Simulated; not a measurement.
```
Zr Cu
1.0
     3.13446    0.00000    0.00000
     0.00000    3.13446    0.00000
     0.00000    0.00000    3.13446
Zr Cu
1 1
Direct
  0.50000 0.50000 0.50000
  0.00000 0.00000 0.00000
```

Space group Pm-3m; a structure from a database of computed crystals, not necessarily the ambient phase; changed on purpose from its base cell (volume × 0.88); computed pressure about 20 GPa in this cell; computed without spin polarisation.

These are results of an electronic-structure code, DFT PBE, scalar-relativistic, plane waves, PAW, not measurements.

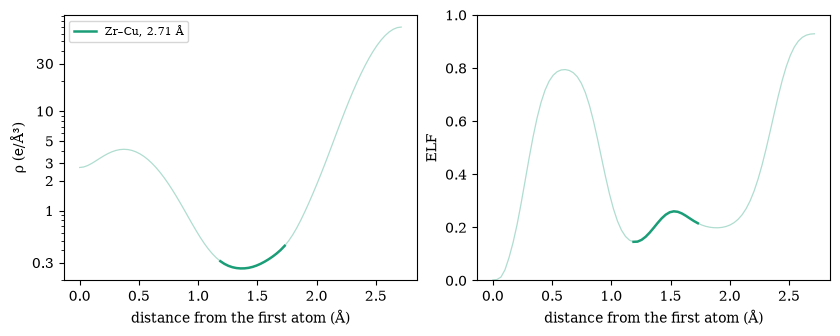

ZrCu. Valence pseudo-density and electron localisation function along straight lines between neighbouring atoms. Thin, pale parts lie inside the atomic spheres.

Core electrons are frozen (PAW), and the valence fields are smoothed inside the atomic spheres.

Q: What can be read from the curves?

A: Zr–Cu (2.71 Å): ρ is about 0.26 e/Å³ halfway; the ELF is about 0.20 at the midpoint; no localised pair shows between them.

The PBE single point behind this (2 atoms in its input) took 9.6 s on one thread (processor not recorded). The command was `dft run input.yaml --threads 1 --pin off --max-ram 2560MiB --backend cpu --events-out ev --progress --plain --runs-dir out`. The program was a development build.
